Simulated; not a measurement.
# KF: Seebeck coefficient against doping

KF in the cubic space group Pm3̄m; a = 3.083 Å. The bands were computed in the unnamed code with LDA on 22 × 22 × 22 k-points. The Boltzmann equation is solved for rigid bands with a constant relaxation time τ.

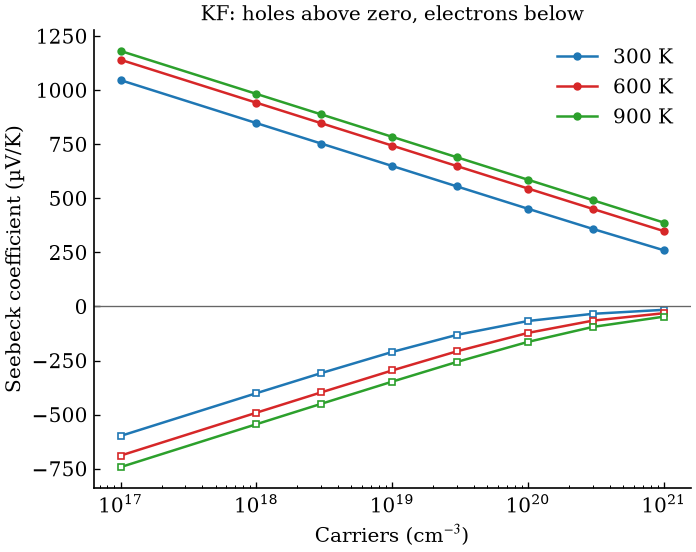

At 300 K and 10²⁰ carriers per cm³, S is 452 µV/K for holes and −67 µV/K for electrons. The larger value goes with the band edge that holds more states: the density-of-states masses at 300 K are 15 m_e for holes and 0.49 m_e for electrons, all valleys counted. Between 10¹⁸ and 10¹⁹ cm⁻³ |S| of holes falls by 198 µV/K, close to (k_B/e) ln 10 = 198 µV/K, the step per tenfold doping when carriers are few enough for Boltzmann statistics. At every doping shown |S| is larger at 900 K than at 300 K. A crystal with so wide a gap can hardly be doped like this; the curves show what its bands alone would give. This is not the usual form of KF, which has the space group Fm3̄m.

Wall times in the study that this comes from, which may hold more runs than are used here (unnamed code, LDA, KF, 2 atoms, cutoff 420 eV), all on 2 threads of Arm Neoverse V1, shared host:

| run | k-mesh | dense mesh | runs | wall time |
| --- | --- | --- | --- | --- |
| SCF | 6×6×6 | – | 1 | 0.42 s |
| cell relaxation | 8×8×8 | – | 3 | 1.2 to 3.8 s each |
| SCF, dense-mesh levels and bands, from a saved state | 8×8×8 | 22×22×22 | 1 | 3.4 s |
| SCF and states at listed k-points, from a saved state | 8×8×8 | – | 1 | 1.9 s |
